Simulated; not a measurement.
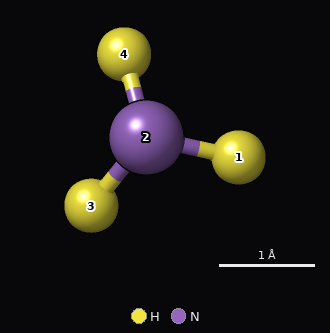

The input geometry (ball-and-stick view, seen at a tilt; atoms are numbered from 1 in the order of the input).

**Run report: NH3, geometry relaxation**

- system: NH3
- method: RKS PBE0-D4/def2-TZVP

Figures and captions count atoms from 1; the log counts them from 0 in places.

## Log
```
Functional definition: PBE0
  name "PBE0"
  cite "Adamo & Barone, J. Chem. Phys. 110, 6158 (1999) doi:10.1063/1.478522"
  cite "Perdew, Burke & Ernzerhof, Phys. Rev. Lett. 77, 3865 (1996) doi:10.1103/PhysRevLett.77.3865"
  parent pbe
  parameter a = 0.25
  parameter kappa = 0.804
  parameter beta = 0.06672455060314922
  exchange = (1 - a)*pbe_x(kappa = kappa, mu = beta*pi^2/3) + a*exact_x
  correlation = pbe_c(beta = beta)
287 factors; their error is unknown
mean field evaluation 1: about -1532.4601 eV, gradient 5.4e1 eV
mean field evaluation 2: about -1527.9983 eV, gradient 6.8e1 eV
mean field evaluation 4: about -1537.7995 eV, gradient 1.3e-1 eV
mean field evaluation 8: about -1537.7978 eV, gradient 2.2e-1 eV
mean field -1537.79789928 eV, -56.5130304419 hartree, gradient 5.1e-6 eV, S^2 0.000000; 0 other end points of the search recorded, 0 dependent functions left out
the calculation of the forces begins
reference -1537.79791563 eV, -56.5130310424 hartree; 5, 5 occupied and 44, 44 virtual orbitals, 287 factors
relax step   1: F+E_penalty+E_count = -1537.80701268 eV  Δ(F+E_penalty+E_count) = +0.000e0 eV  max|allowed force component| = 2.112e-1 eV/Å  Δτ_max = 0.0000 Å  (22 SCF iters, accepted)
these checks for a lower state are left out or cut short: starts, cluster_reference, orbital_swaps, neighbouring_geometries, increment
287 factors; their error is unknown
mean field evaluation 16: about -1537.8005 eV, gradient 4.2e-1 eV
mean field -1537.79913396 eV, -56.5130758154 hartree, gradient 8.6e-6 eV, S^2 0.000000; 0 other end points of the search recorded, 0 dependent functions left out
the calculation of the forces begins
reference -1537.79915027 eV, -56.5130764147 hartree; 5, 5 occupied and 44, 44 virtual orbitals, 287 factors
relax step   2: F+E_penalty+E_count = -1537.80824332 eV  Δ(F+E_penalty+E_count) = -1.231e-3 eV  max|allowed force component| = 4.615e-2 eV/Å  Δτ_max = 0.0062 Å  (26 SCF iters, accepted)
these checks for a lower state are left out or cut short: starts, cluster_reference, orbital_swaps, neighbouring_geometries, increment
287 factors; their error is unknown
mean field -1537.79927220 eV, -56.5130808955 hartree, gradient 8.6e-6 eV, S^2 0.000000; 0 other end points of the search recorded, 0 dependent functions left out
the calculation of the forces begins
reference -1537.79928847 eV, -56.5130814935 hartree; 5, 5 occupied and 44, 44 virtual orbitals, 287 factors
relax step   3: F+E_penalty+E_count = -1537.80839277 eV  Δ(F+E_penalty+E_count) = -1.495e-4 eV  max|allowed force component| = 3.416e-2 eV/Å  Δτ_max = 0.0048 Å  (25 SCF iters, accepted)
these checks for a lower state are left out or cut short: starts, cluster_reference, orbital_swaps, neighbouring_geometries, increment
287 factors; their error is unknown
mean field evaluation 32: about -1537.7993 eV, gradient 2.2e-1 eV
mean field -1537.79931131 eV, -56.5130823329 hartree, gradient 8.6e-6 eV, S^2 0.000000; 0 other end points of the search recorded, 0 dependent functions left out
the calculation of the forces begins
reference -1537.79932759 eV, -56.5130829312 hartree; 5, 5 occupied and 44, 44 virtual orbitals, 287 factors
relax step   4: F+E_penalty+E_count = -1537.80842703 eV  Δ(F+E_penalty+E_count) = -3.425e-5 eV  max|allowed force component| = 3.268e-3 eV/Å  Δτ_max = 0.0011 Å  (26 SCF iters, accepted)
```

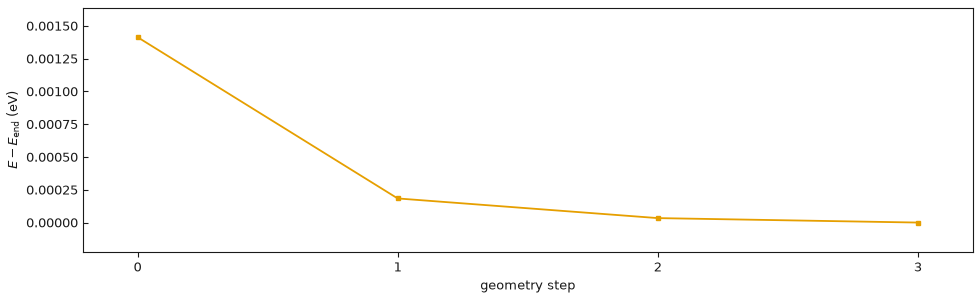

Progress of the relaxation, step by step (the first geometry is step 0 here and step 1 in the log). After 3 geometry steps the energy has fallen by 0.001 eV. The largest force component goes from 0.21 to 0.0033 eV/Å. H1 moves most after the best rigid fit: 0.009 Å. By element the largest moves are H 0.009 Å, N 0.007 Å. Among the contacts that change: H1–N2 1.017 → 1.013 Å. (Atoms are counted from 1 in the order of the input.)

```
287 factors; their error is unknown
mean field -1537.79931131 eV, -56.5130823329 hartree, gradient 8.6e-6 eV, S^2 0.000000; 1 other end points of the search recorded, 0 dependent functions left out
the calculation of the forces begins
reference -1537.79932759 eV, -56.5130829312 hartree; 5, 5 occupied and 44, 44 virtual orbitals, 287 factors
Total energy: -1537.80844331 eV, -56.5134179275 hartree
Atom 0 at     1.131762    -0.157339     0.967040 Å, force    -0.000982    -0.001320     0.001557 eV/Å
Atom 1 at     1.795818    -0.128650     0.203222 Å, force     0.001504     0.003268    -0.001686 eV/Å
Atom 2 at     2.491428    -0.841095     0.387071 Å, force    -0.000083    -0.001176     0.000829 eV/Å
Atom 3 at     2.266965     0.766291     0.252779 Å, force    -0.000439    -0.000773    -0.000700 eV/Å
Dipole moment:     0.157235     0.048068     0.311960 e Å
```

## Trajectory as extended XYZ (Å, eV, eV/Å), 4 frames, from step=1 to step=4
```
4
Properties=species:S:1:pos:R:3:forces:R:3 step=1 energy=-1537.80701
H     1.1228   -0.1564    0.9689    0.2112  -0.0136  -0.1492
N     1.7990   -0.1289    0.2092   -0.1569   0.0226   0.0647
H     2.4956   -0.8424    0.3823   -0.0367  -0.0018   0.0564
H     2.2686    0.7670    0.2497   -0.0176  -0.0072   0.0281
4
Properties=species:S:1:pos:R:3:forces:R:3 step=2 energy=-1537.80824
H     1.1287   -0.1569    0.9671    0.0457  -0.0083  -0.0148
N     1.7974   -0.1287    0.2066   -0.0461   0.0129  -0.0247
H     2.4927   -0.8418    0.3850   -0.0011  -0.0108   0.0272
H     2.2672    0.7666    0.2514    0.0016   0.0062   0.0123
4
Properties=species:S:1:pos:R:3:forces:R:3 step=3 energy=-1537.80839
H     1.1319   -0.1578    0.9675    0.0146   0.0069  -0.0231
N     1.7955   -0.1283    0.2022    0.0112  -0.0130   0.0342
H     2.4913   -0.8414    0.3876   -0.0169   0.0234  -0.0112
H     2.2672    0.7668    0.2528   -0.0090  -0.0173   0.0001
4
Properties=species:S:1:pos:R:3:forces:R:3 step=4 energy=-1537.80843
H     1.1318   -0.1573    0.9670   -0.0010  -0.0013   0.0016
N     1.7958   -0.1286    0.2032    0.0015   0.0033  -0.0017
H     2.4914   -0.8411    0.3871   -0.0001  -0.0012   0.0008
H     2.2670    0.7663    0.2528   -0.0004  -0.0008  -0.0007
```

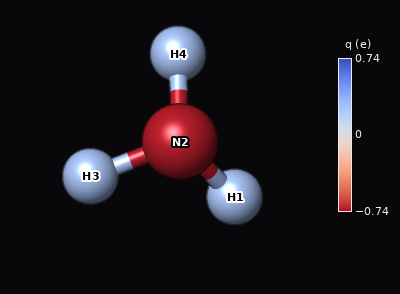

Mulliken charges, as the colour of each atom (ball-and-stick view, seen at a tilt; atoms are numbered from 1 in the order of the input). By element: H +0.23 and N −0.70 e.

This output came from the following input.

## The input
```yaml
crystal:
  periodic: [false, false, false]
  atoms:
    - {symbol: H, position_ang: [1.122813, -0.156373, 0.968882]}
    - {symbol: N, position_ang: [1.798959, -0.128930, 0.209237]}
    - {symbol: H, position_ang: [2.495610, -0.842445, 0.382340]}
    - {symbol: H, position_ang: [2.268591, 0.766955, 0.249653]}
basis:
  gaussian: {orbitals: def2-TZVP}
hamiltonian: {xc: pbe0, dispersion: d4}
relax: {f_tol: 0.005, max_steps: 200}
```

Command:
```bash
dft run in.yaml --threads 4 --pin off --events-out ev --progress --plain --max-ram 9574MiB
```

## Results in brief

```tsv
quantity	value
outcome	converged
total energy	−1537.8084 eV
mean-field energy	−1537.7993 eV
dispersion energy	−0.0091 eV
SCF solution under orbital rotations	stable
largest force (length of the vector) at the end	0.004 eV/Å
dipole moment	1.69 D
hardware	4 threads of Arm Neoverse V2, 23 GiB of memory available, shared host
wall time	0.75 s (CPU time 2.1 s)
peak memory	0.45 GiB
```
